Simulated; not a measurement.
# The substitutional impurity I_Se in CdSe (P6_3mc) at charge −1

Wanted: the geometry of I_Se at charge −1 in CdSe (P6_3mc), and the states that it brings. We take a cell of 72 host atoms with 1 Se taken out and 1 I put in.

Main program and level: unnamed code; plane-wave PAW DFT, r2SCAN; relaxation and single points of a defect supercell at fixed charge in a uniform background.

### Step 1. The structure

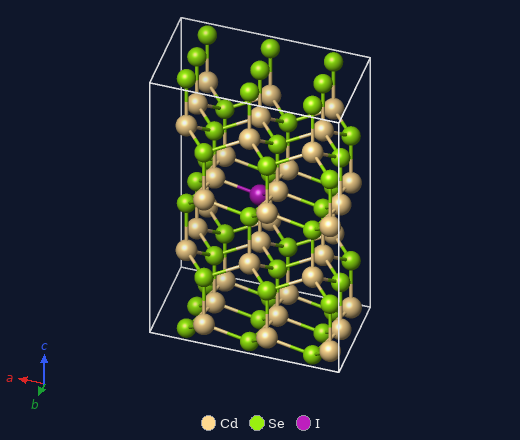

Start, viewed from a free direction; cadmium orange, selenium green, iodine pink. Some periodic images of atoms are drawn too.

The cell holds 72 atoms: 36 Cd, 35 Se and 1 I. Cell: a = 13.023 Å, b = 13.023 Å, c = 14.159 Å, α = 90.0°, β = 90.0°, γ = 120.0°. It derives from CdSe (space group P6_3mc). Nearest the centre at fractional (0.556, 0.444, 0.438): I36 at 0.00 Å, Cd29 at 2.66 Å, Cd61 at 2.66 Å, Cd37 at 2.66 Å, Cd34 at 2.66 Å, Se27 at 4.34 Å, Se31 at 4.34 Å, Se59 at 4.34 Å. The cell carries charge −1.

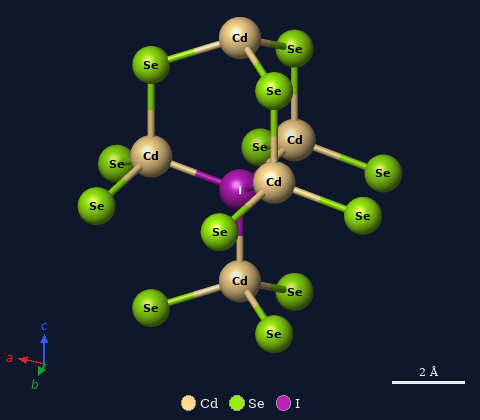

The atoms within 5 Å of the centre.

Coordinates:

```xyz
72
Lattice="13.0227 0.0000 0.0000 -6.5113 11.2780 0.0000 0.0000 0.0000 14.1593" Properties=species:S:1:pos:R:3 pbc="T T T"
Cd    0.0000    2.5062    0.0004
Cd    2.1704    1.2531    3.5402
Se    0.0000    2.5062    2.6615
Se    2.1704    1.2531    6.2014
Cd    0.0000    2.5062    7.0801
Cd    2.1704    1.2531   10.6199
Se    0.0000    2.5062    9.7412
Se    2.1704    1.2531   13.2810
Cd   -2.1704    6.2655    0.0004
Cd    0.0000    5.0124    3.5402
Se   -2.1704    6.2655    2.6615
Se    0.0000    5.0124    6.2014
Cd   -2.1704    6.2655    7.0801
Cd    0.0000    5.0124   10.6199
Se   -2.1704    6.2655    9.7412
Se    0.0000    5.0124   13.2810
Cd   -4.3409   10.0249    0.0004
Cd   -2.1704    8.7718    3.5402
Se   -4.3409   10.0249    2.6615
Se   -2.1704    8.7718    6.2014
Cd   -4.3409   10.0249    7.0801
Cd   -2.1704    8.7718   10.6199
Se   -4.3409   10.0249    9.7412
Se   -2.1704    8.7718   13.2810
Cd    4.3409    2.5062    0.0004
Cd    6.5113    1.2531    3.5402
Se    4.3409    2.5062    2.6615
Se    6.5113    1.2531    6.2014
Cd    4.3409    2.5062    7.0801
Cd    6.5113    1.2531   10.6199
Se    4.3409    2.5062    9.7412
Se    6.5113    1.2531   13.2810
Cd    2.1704    6.2655    0.0004
Cd    4.3409    5.0124    3.5402
Se    2.1704    6.2655    2.6615
I     4.3409    5.0124    6.2014
Cd    2.1704    6.2655    7.0801
Cd    4.3409    5.0124   10.6199
Se    2.1704    6.2655    9.7412
Se    4.3409    5.0124   13.2810
Cd    0.0000   10.0249    0.0004
Cd    2.1704    8.7718    3.5402
Se    0.0000   10.0249    2.6615
Se    2.1704    8.7718    6.2014
Cd    0.0000   10.0249    7.0801
Cd    2.1704    8.7718   10.6199
Se    0.0000   10.0249    9.7412
Se    2.1704    8.7718   13.2810
Cd    8.6818    2.5062    0.0004
Cd   10.8522    1.2531    3.5402
Se    8.6818    2.5062    2.6615
Se   10.8522    1.2531    6.2014
Cd    8.6818    2.5062    7.0801
Cd   10.8522    1.2531   10.6199
Se    8.6818    2.5062    9.7412
Se   10.8522    1.2531   13.2810
Cd    6.5113    6.2655    0.0004
Cd    8.6818    5.0124    3.5402
Se    6.5113    6.2655    2.6615
Se    8.6818    5.0124    6.2014
Cd    6.5113    6.2655    7.0801
Cd    8.6818    5.0124   10.6199
Se    6.5113    6.2655    9.7412
Se    8.6818    5.0124   13.2810
Cd    4.3409   10.0249    0.0004
Cd    6.5113    8.7718    3.5402
Se    4.3409   10.0249    2.6615
Se    6.5113    8.7718    6.2014
Cd    4.3409   10.0249    7.0801
Cd    6.5113    8.7718   10.6199
Se    4.3409   10.0249    9.7412
Se    6.5113    8.7718   13.2810
```

The host's dielectric constants go in as inputs: (8.02, 8.02, 8.09) for the electrons alone, (11.43, 11.43, 12.09) with the ions, computed on the host (DFPT, PBEsol, on the r2SCAN cell), and a cell off the functional's own equilibrium shifts the ionic part.

The cell's shortest repeat is 13.0 Å.

### Step 2. Geometry, r2SCAN

Random displacements of about 0.05 Å break the site symmetry at the start, so that the relaxation can reach a distorted minimum if there is one. Forces are taken at one point at (¼, ¼, ¼). The cell holds 1 electron more than the neutral one, with a uniform background that keeps it neutral on the whole.

File qm1.relax/input.yaml:

```yaml
crystal:
  lattice:
    - [4.34089859, 0.0, 0.0]
    - [-2.1704493, 3.75932846, 0.0]
    - [0.0, 0.0, 7.07966368]
  atoms:
    - { symbol: Cd, position: [0.33333333, 0.66666667, 5.722e-05] }
    - { symbol: Cd, position: [0.66666667, 0.33333333, 0.50005722] }
    - { symbol: Se, position: [0.33333333, 0.66666667, 0.37594278] }
    - { symbol: Se, position: [0.66666667, 0.33333333, 0.87594278] }
  supercell: [3, 3, 2]
  defects: [{ substitution: { at: 35, symbol: I } }]
total_charge: -1
basis:
  ecutwfc: 500
  xc_grid: 2
hamiltonian:
  xc: r2scan
  pseudopotentials: { kind: paw, paw: { folder: soft_1 } }
kpoints:
  mp_grid: { grid: [1, 1, 1], shift: [0.25, 0.25, 0.25] }
scf:
  occupations: { method: fixed }
  max_iter: 100
output:
  forces: true
  charged_corrections:
    epsilon: [8.02, 8.02, 8.09]
    static_epsilon: [11.43, 11.43, 12.09]
relax:
  f_tol: 0.02
  max_steps: 80
  random_displacement: { amplitude: 0.05, seed: 5260 }
checkpoint:
  write: "../qm1.relax.run"
  compress: false
  write_wavefunctions: true
  write_every: 100000
```

The run is started by

```console
dft run input.yaml --threads 6 --pin off --max-ram 37683MiB --backend cuda --events-out ev --progress --plain --runs-dir out
```

Numbers of over 12 decimals in the logs are rounded to 6 here.

The program printed:

```text
[... repeated set-up lines and file paths are left out, and long positions are rounded to six places ...]
Engine: dft, x86_64-unknown-linux-gnu
Pseudopotentials: kind: paw
Pseudopotential: Cd, paw, valence charge 20, recommended cutoff 500 eV (meta_gga), soft_1/Cd.paw
Pseudopotential: Se, paw, valence charge 16, recommended cutoff 500 eV (meta_gga), soft_1/Se.paw
Pseudopotential: I, paw, valence charge 17, recommended cutoff 500 eV (meta_gga), soft_1/I.paw
Functional definition: r2SCAN
  parameter k0 = 0.174
  parameter k1 = 0.065
  parameter a1 = 4.9479
  exchange = r2scan_x(k0 = k0, k1 = k1, a1 = a1)
  correlation = r2scan_c
device memory: the entry about to start is reckoned to put 11.1 GiB on a device that reports 74.3 GiB free
GPU FFT provider: cuFFT
GPU libraries: cuBLAS 13.8.2, cuFFT 12.4.0, cuSOLVER 12.3.4
Crystal: 72 atoms, lattice volume = 2079.577 Å³
Basis set: ecut = 500 eV, 52785 PW (Γ), exchange–correlation on 192×192×216 points (8 copies of the dense FFT grid, shifted against one another)
Bands: 779, of which v1, the nominal top of the filled ones, is band 649 counted from 1 (648 counted from 0)
Symmetry: 1 space group operations
k-points: 1
Non-local potential: Cd, projectors of the file, l = 0: 3, l = 1: 2, l = 2: 2, l = 3: 1
Non-local potential: Se, projectors of the file, l = 0: 2, l = 1: 2, l = 2: 3, l = 3: 1
Non-local potential: I, projectors of the file, l = 0: 2, l = 1: 2, l = 2: 2, l = 3: 1
PAW form: soft (Blöchl's): semilocal exchange-correlation on the pseudo side does not see the compensation charge
PAW frozen core: Cd, regenerated for the run's functional (the file was generated under x = pbe(κ = 0.804, μ = 0.219515), c = pbe(β = 0.066725))
PAW frozen core: Se, regenerated for the run's functional (the file was generated under x = pbe(κ = 0.804, μ = 0.219515), c = pbe(β = 0.066725))
PAW frozen core: I, regenerated for the run's functional (the file was generated under x = pbe(κ = 0.804, μ = 0.219515), c = pbe(β = 0.066725))
PAW one-centre angular grid: Cd, 590 points (default); XC on 160 Gauss nodes
PAW one-centre angular grid: Se, 590 points (default); XC on 160 Gauss nodes
PAW one-centre angular grid: I, 590 points (default); XC on 160 Gauss nodes
Initial density: superposition of atomic densities (chi_scale 0.1, normalization cell, long waves kept (reshape's long-wave potential 0.08 eV rms))
Initial wavefunctions: pseudopotential atomic-orbital guess
GPU buffer pool allocated for 995328 grid points (all kernels)
GPU transforms: local potential and band sums: pruned to the plane-wave sphere, on 96×96×108
Functional: x = r2scan, c = r2scan; τ floored in thin density (d = 2e-4 eV/Å³)
SCF iter   1: F=—  HF=-496979.213632 eV  |F-HF|=—  |Δ(HF+E_count)|=         —  Δρ=5.05e-2  dr2=5.51e1  dr2_τ=1.05e-1  ethr=3.10e-3  ⟨swp⟩=5.0  Hψ=2136  notcnv=0  defer=125
preconditioner: auto → Resta (q_TF=auto, 2.522 Å⁻¹)  ε∞=3.5  [insulator: Δε(μ)=0.529 eV  Ē_g=13.133 eV  n_scr=562 (ndim 8)  ℏωp=20.8 eV  f_vac=0.171  ε∞_Penn≈3.5]
SCF iter   2: F=—  HF=-496964.412023 eV  |F-HF|=—  |Δ(HF+E_count)|=    1.48e1  Δρ=2.04e-2  dr2=6.72e0  dr2_τ=4.63e-1  ethr=3.10e-3  ⟨swp⟩=3.0  Hψ=1204  notcnv=0  defer=127
SCF iter   3: F=—  HF=-496963.291891 eV  |F-HF|=—  |Δ(HF+E_count)|=    1.12e0  Δρ=8.14e-3  dr2=9.34e-1  dr2_τ=9.30e-3  ethr=5.17e-4  ⟨swp⟩=4.0  Hψ=1103  notcnv=0  defer=128
SCF iter   4: F=—  HF=-496963.269706 eV  |F-HF|=—  |Δ(HF+E_count)|=   2.22e-2  Δρ=1.42e-3  dr2=7.17e-2  dr2_τ=1.24e-3  ethr=7.20e-5  ⟨swp⟩=3.0  Hψ=1378  notcnv=0  defer=128
SCF iter   5: F=—  HF=-496963.259863 eV  |F-HF|=—  |Δ(HF+E_count)|=   9.84e-3  Δρ=6.88e-4  dr2=1.22e-2  dr2_τ=4.90e-4  ethr=5.52e-6  ⟨swp⟩=3.0  Hψ=1164  notcnv=0  defer=128
SCF iter   6: F=—  HF=-496963.273041 eV  |F-HF|=—  |Δ(HF+E_count)|=   1.32e-2  Δρ=2.14e-4  dr2=1.25e-3  dr2_τ=2.92e-5  ethr=9.43e-7  ⟨swp⟩=3.0  Hψ=983  notcnv=0  defer=128
SCF iter   7: F=—  HF=-496963.281427 eV  |F-HF|=—  |Δ(HF+E_count)|=   8.39e-3  Δρ=4.88e-5  dr2=7.85e-5  dr2_τ=1.08e-6  ethr=9.63e-8  ⟨swp⟩=2.0  Hψ=1284  notcnv=0  defer=128
SCF iter   8: F=—  HF=-496963.281457 eV  |F-HF|=—  |Δ(HF+E_count)|=   2.99e-5  Δρ=2.09e-5  dr2=1.67e-5  dr2_τ=2.85e-7  ethr=7.70e-10  ⟨swp⟩=6.0  Hψ=2840  notcnv=0
SCF iter   9: F=-496963.281456 eV  HF=-496963.281457 eV  |F-HF|=7.12e-7  |Δ(HF+E_count)|=   1.62e-7  Δρ=6.22e-6  dr2=1.63e-6  dr2_τ=4.50e-8  ethr=7.70e-10  ⟨swp⟩=5.0  Hψ=2124  notcnv=0
SCF 1 converged in 9 iterations: F = -496963.281456 eV  dr2 = 1.63e-6
  greatest PAW one-centre occupation: 1.002 electrons in one spin orbital (limit 2), on the Cd atom at site 33 (counted from 0), in its partial waves of l = 0
relax step   1: F+E_penalty+E_count = -496963.28145603 eV  Δ(F+E_penalty+E_count) = +0.000e0 eV  max|allowed force component| = 2.249e0 eV/Å  Δτ_max = 0.0000 Å  (9 SCF iters, dr2 threshold 1.00e-5 eV, accepted)
[... the SCF cycles and remarks between the steps are left out from here to the last step ...]
relax step   2: F+E_penalty+E_count = -496964.76841079 eV  Δ(F+E_penalty+E_count) = -1.487e0 eV  max|allowed force component| = 6.445e-1 eV/Å  Δτ_max = 0.1950 Å  (6 SCF iters, dr2 threshold 1.00e-4 eV, accepted)
relax step   3: F+E_penalty+E_count = -496965.09401289 eV  Δ(F+E_penalty+E_count) = -3.256e-1 eV  max|allowed force component| = 4.453e-2 eV/Å  Δτ_max = 0.2000 Å  (7 SCF iters, dr2 threshold 2.60e-5 eV, accepted)
relax step   4: F+E_penalty+E_count = -496965.09786869 eV  Δ(F+E_penalty+E_count) = -3.856e-3 eV  max|allowed force component| = 3.950e-2 eV/Å  Δτ_max = 0.0294 Å  (8 SCF iters, accepted)
SCF iter   1: F=—  HF=-496964.980202 eV  |F-HF|=—  |Δ(HF+E_count)|=         —  Δρ=7.03e-4  dr2=1.22e-2  dr2_τ=1.64e-1  ethr=7.96e-6  ⟨swp⟩=6.0  Hψ=1825  notcnv=0  defer=128
SCF iter   2: F=—  HF=-496965.069907 eV  |F-HF|=—  |Δ(HF+E_count)|=   8.97e-2  Δρ=2.67e-4  dr2=6.86e-4  dr2_τ=1.57e-4  ethr=9.41e-7  ⟨swp⟩=3.0  Hψ=1519  notcnv=0  defer=128
SCF iter   3: F=—  HF=-496965.069927 eV  |F-HF|=—  |Δ(HF+E_count)|=   2.02e-5  Δρ=1.35e-4  dr2=1.89e-4  dr2_τ=2.48e-5  ethr=5.29e-8  ⟨swp⟩=2.0  Hψ=1303  notcnv=0  defer=128
SCF iter   4: F=—  HF=-496965.099047 eV  |F-HF|=—  |Δ(HF+E_count)|=   2.91e-2  Δρ=3.53e-5  dr2=3.25e-5  dr2_τ=8.23e-7  ethr=1.45e-8  ⟨swp⟩=2.0  Hψ=1303  notcnv=0  defer=128
SCF iter   5: F=—  HF=-496965.099055 eV  |F-HF|=—  |Δ(HF+E_count)|=   7.50e-6  Δρ=1.22e-5  dr2=4.38e-6  dr2_τ=4.29e-8  ethr=2.50e-9  ⟨swp⟩=3.0  Hψ=1303  notcnv=0  defer=128
SCF iter   6: F=—  HF=-496965.099054 eV  |F-HF|=—  |Δ(HF+E_count)|=   4.53e-7  Δρ=5.93e-6  dr2=8.56e-7  dr2_τ=7.52e-9  ethr=3.37e-10  ⟨swp⟩=2.0  Hψ=1302  notcnv=0  defer=128
SCF iter   7: F=-496965.099054 eV  HF=-496965.099054 eV  |F-HF|=3.74e-8  |Δ(HF+E_count)|=   9.13e-8  Δρ=1.56e-6  dr2=7.73e-8  dr2_τ=1.65e-9  ethr=7.70e-12  ⟨swp⟩=3.0  Hψ=2766  notcnv=0
SCF 5 converged in 7 iterations: F = -496965.099054 eV  dr2 = 7.73e-8
relax step   5: F+E_penalty+E_count = -496965.09905414 eV  Δ(F+E_penalty+E_count) = -1.185e-3 eV  max|allowed force component| = 1.541e-2 eV/Å  Δτ_max = 0.0174 Å  (7 SCF iters, accepted)
NSCF: frozen V_eff on 1 k-points
the band table was solved once a step of the walk had ended and its energy, with any forces and stress, was formed, with the checks that follow a solve (3141 applications of the Hamiltonian). They found nothing against the state; [...]
iter 1 solved again at ethr=5.96e-12 eV; its pass at ethr=3.10e-3 eV (dr2=7.74e-8 eV) is discarded
SCF iter   1: F=—  HF=-496965.099054 eV  |F-HF|=—  |Δ(HF+E_count)|=         —  Δρ=1.56e-6  dr2=7.73e-8  dr2_τ=1.66e-9  ethr=5.96e-12  ⟨swp⟩=2.0  Hψ=2810  notcnv=0
SCF iter   2: F=-496965.099054 eV  HF=-496965.099054 eV  |F-HF|=2.91e-9  |Δ(HF+E_count)|=   5.47e-9  Δρ=8.40e-7  dr2=1.66e-8  dr2_τ=4.23e-10  ethr=5.95e-12  ⟨swp⟩=3.0  Hψ=2077  notcnv=0
SCF 6 converged in 2 iterations: F = -496965.099054 eV  dr2 = 1.66e-8
NSCF: frozen V_eff on 1 k-points
the band table was solved once a step of the walk had ended and its energy, with any forces and stress, was formed, with the checks that follow a solve (2422 applications of the Hamiltonian). They found nothing against the state; [...]
SCF converged after 2 iterations
Free energy (F): -496965.099054 eV
Harris-Foulkes:  -496965.099054 eV  (|F-HF|=2.91e-9)
Internal energy: -496965.099054 eV  (E = F + TS)
E sigma→0 (E₀):  -496965.099054 eV
Fermi energy:    8.991004 eV
--- Per-component energies (eV) ---
  E_band       = -33918.794202
  E_kinetic    = 19923.719671
  E_local      = -240826.198981  (includes V_loc(G=0)·N_el)
  E_nonlocal   = -7905.099787
  E_hartree    = 116861.940028
  E_xc         = -8289.119299
  E_vxc        = -11333.885793  (∫ρ·V_xc dr)
  E_paw        = -228157.513930  (= ΣΔE_a)
  E_vpaw       = -28213.864713  (= ΣTr[D̂ρ^β])
  E_aug_tail   = -0.000451  (compensation charges beyond the density's cutoff)
  E_vtau       = 712.655432  (kinetic-family band-sum trace: ∫τ·v_τ [+ j·A + Jᵃ·Aᵃ] dr)
  E_ewald      = -148490.801264
  E_core_change = -82.025040  (= ΣΔE_core)
  E_smearing   = -0.000000  (= −TS)
  E_closure    = 0.000000  (closes the sum)
  E_deformation_potential = -12.607234  (in the stress; not in F)
  Σ components = -496965.099054   (vs F -496965.099054, Δ=0.00e0)
--- Forces (eV/Å), atoms counted from 1 ---
  atom   1  Cd     0.00080298     0.00008423     0.00495510
  atom   2  Cd     0.00412553    -0.00101228     0.00658535
  [... 24 atoms left out ...]
  atom  27  Se    -0.00329936     0.00032354    -0.00364182
  [... 1 atom left out ...]
  atom  29  Cd     0.00268664    -0.00859399    -0.00575003
  [... 1 atom left out ...]
  atom  31  Se    -0.00090134     0.00503240     0.00400345
  [... 2 atoms left out ...]
  atom  34  Cd     0.00443681     0.00202244     0.00584854
  [... 1 atom left out ...]
  atom  36  I      0.00662865     0.00644440    -0.00624803
  atom  37  Cd    -0.00127954     0.01093724    -0.00606005
  [... 1 atom left out ...]
  atom  39  Se     0.00255132    -0.00320622     0.00565989
  [... 19 atoms left out ...]
  atom  59  Se    -0.00374399    -0.00246430    -0.00498807
  [... 1 atom left out ...]
  atom  61  Cd    -0.00102919     0.00428578    -0.00765766
  [... 1 atom left out ...]
  atom  63  Se    -0.00553430    -0.00374923     0.00503028
  [... 9 atoms left out ...]
  max |Σ_I F_I| component: 4.98e-3 eV/Å
--- Charged-cell corrections in eV (Makov–Payne, q = -1.000 e, ε = [11.430, 11.430, 12.090]) ---
  F (periodic)     = -496965.099054  (uncorrected; the corrections below are reported, never added to it)
  E_corr1          = +0.137775  (monopole, q²α_M/2ε̄L, of the cell on which ε is isotropic)
  F Makov-Payne    = -496964.961279  (F + E_corr1; no measured alignment; for a localised charge, not one spread in a band: unchecked)
  no potential alignment in this run, which stands beside a crystal: run the host's input off dft write-host-input, and read the two finished runs by dft place-levels (neither reads a slab, a wire or a sheet, whose cell leaves a vacuum)
--- Band table (eV) ---
  k-point 0: bands = ["-97.8876", "-97.8853", "-97.8846", "-97.8726", [... 771 left out ...] "15.0686", "15.0864", "15.0993", "15.1898"]
--- Relaxed structure (5 steps of the walk, 5 accepted, 0 SCFs on fresh bases) ---
  F+E_penalty+E_count = -496965.09905414 eV   max|allowed force component| = 1.541e-2 eV/Å
  atoms:
    - { symbol: Cd, position: [0.109419, 0.221704, -0.000547] }
    - { symbol: Cd, position: [0.219981, 0.109438, 0.247849] }
    [... 24 atoms left out ...]
    - { symbol: Se, position: [0.441804, 0.217144, 0.186152] }
    [... 1 atom left out ...]
    - { symbol: Cd, position: [0.429833, 0.194392, 0.508571] }
    [... 1 atom left out ...]
    - { symbol: Se, position: [0.442963, 0.220081, 0.692067] }
    [... 2 atoms left out ...]
    - { symbol: Cd, position: [0.555887, 0.443672, 0.221537] }
    [... 1 atom left out ...]
    - { symbol: I, position: [0.555261, 0.444230, 0.436670] }
    - { symbol: Cd, position: [0.428813, 0.569574, 0.508144] }
    [... 1 atom left out ...]
    - { symbol: Se, position: [0.443079, 0.555172, 0.691432] }
    [... 19 atoms left out ...]
    - { symbol: Se, position: [0.782257, 0.557575, 0.185573] }
    [... 1 atom left out ...]
    - { symbol: Cd, position: [0.807166, 0.570113, 0.508943] }
    [... 1 atom left out ...]
    - { symbol: Se, position: [0.778071, 0.555165, 0.691981] }
    [... 9 atoms left out ...]
```

Run time: 24 s. Hardware: 1 × NVIDIA H100 80GB HBM3 with 6 threads of AMD EPYC 7R13 (Zen 3), shared host; peak memory 4.1 GiB.

Step by step:

| step | energy less that of the first step (eV) | largest force component (eV/Å) |
| --- | --- | --- |
| 1 | 0.0000 | 2.2490 |
| 2 | -1.4870 | 0.6445 |
| 3 | -1.8126 | 0.0445 |
| 4 | -1.8164 | 0.0395 |
| 5 | -1.8176 | 0.0154 |

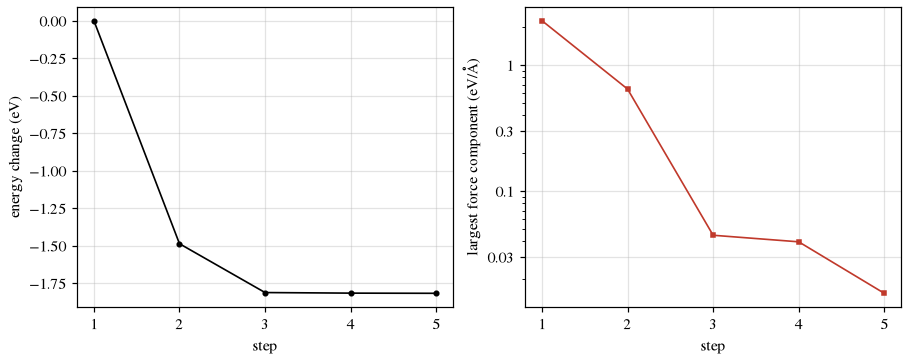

Energy and largest force along the relaxation.

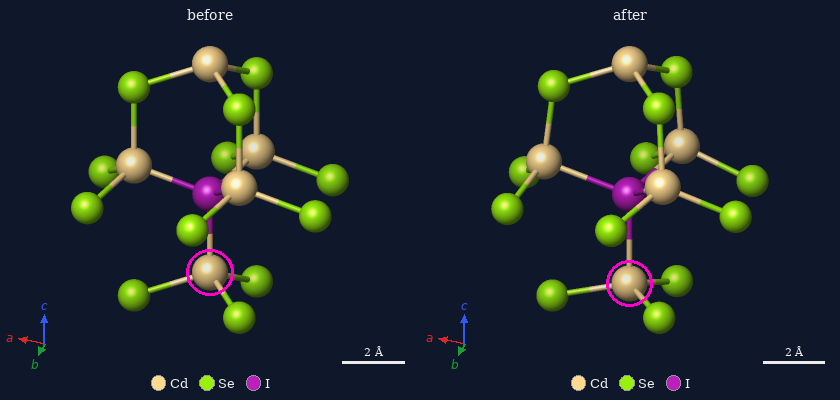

Before and after: the atoms that start within 5 Å of the centre. Cd34, which moves most, is ringed if it is among them.

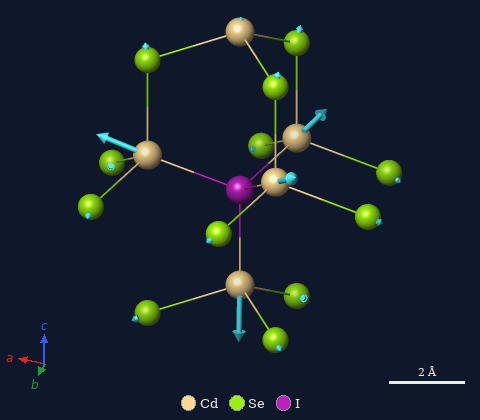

Displacements in the relaxation from the typed sites near the centre, exaggerated, the mean shift taken out; the longest in the cell stands for 0.40 Å.

The atoms that moved most (Å, from the sites as typed, ahead of the random displacement, the mean shift of all atoms taken out):

| atom | dx | dy | dz | length |
| --- | --- | --- | --- | --- |
| Cd34 | 0.013 | -0.003 | -0.400 | 0.400 |
| Cd61 | 0.291 | 0.170 | 0.130 | 0.361 |
| Cd37 | -0.292 | 0.163 | 0.118 | 0.355 |
| Cd29 | -0.006 | -0.308 | 0.124 | 0.333 |
| Se31 | -0.002 | -0.019 | 0.061 | 0.064 |
| Se59 | 0.048 | 0.028 | -0.031 | 0.064 |
| Se63 | 0.010 | 0.001 | 0.060 | 0.061 |
| Se27 | 0.002 | -0.052 | -0.022 | 0.057 |

The largest force component ends at 0.0154 eV/Å, within the tolerance of 0.02 eV/Å. The energy fell by 1.82 eV, counted from the randomly displaced start.

Neighbours of I36 at the end:

| atom | distance (Å) |
| --- | --- |
| Cd29 | 2.996 |
| Cd37 | 3.015 |
| Cd61 | 3.020 |
| Cd34 | 3.046 |
| Se68 | 4.362 |
| Se28 | 4.363 |
| Se4 | 4.365 |
| Se35 | 4.367 |
| Se44 | 4.367 |
| Se60 | 4.368 |
| Se12 | 4.372 |
| Se27 | 4.375 |
| Se59 | 4.381 |
| Se39 | 4.398 |
| Se63 | 4.403 |
| Se31 | 4.412 |

[end of part 1 of 2]

[Logs are printed without paths, hosts, clocks, repeated set-up lines and the standing remarks that a program may print on its own settings, such as how far it seeks lower states.]

[Hosts, paths, dates, database ids (printed as entryN), source tags and the programs' standing remarks are cut or masked in the printed files.]

[A defect's name tells the site on which it was built; relaxed atoms can leave that site.]

[For some hosts the program warned that the k-mesh of the response run may be too coarse for force constants and the static dielectric constant; such warnings are not shown here.]
